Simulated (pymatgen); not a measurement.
# TiPO₄: X-ray powder diffraction

TiPO₄ is orthorhombic, space group Cmcm (No. 63). What is shown is a simulation from the crystal structure: Cu Kα radiation (1.5418 Å), from 10° to 70°, kinematic theory, B factors of 0.3 to 0.4 Å². Lines under 0.5 % of the strongest are left out.

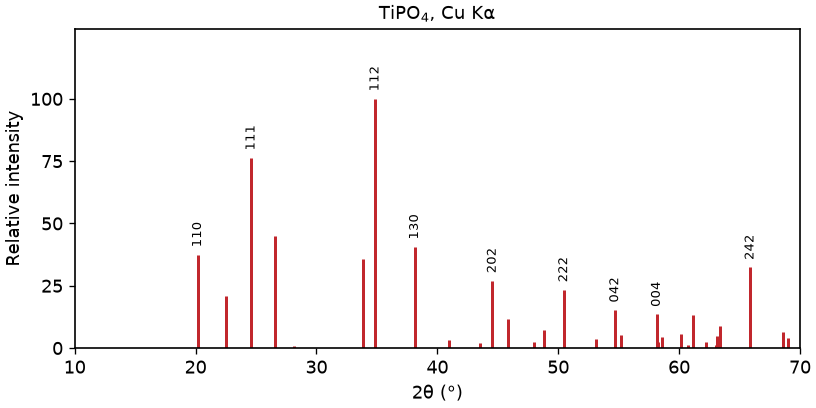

## Read from the plot

1. Which spacing of lattice planes gives the strongest line?
2. Where would the line at 24.61° stand with Co Kα radiation (1.79026 Å)?

## Answers

1. d = λ / (2 sin θ) = 1.5418 / (2 × sin 17.425°) = 2.574 Å; the planes are (112).
2. The spacing stays at 3.617 Å, so sin θ = 1.79026 / (2 × 3.617) = 0.2475 and 2θ = 28.7°.

Measured cost: 1.2 s on 1 thread of Arm Neoverse V2, shared host (pymatgen, X-ray powder pattern, TiPO4).
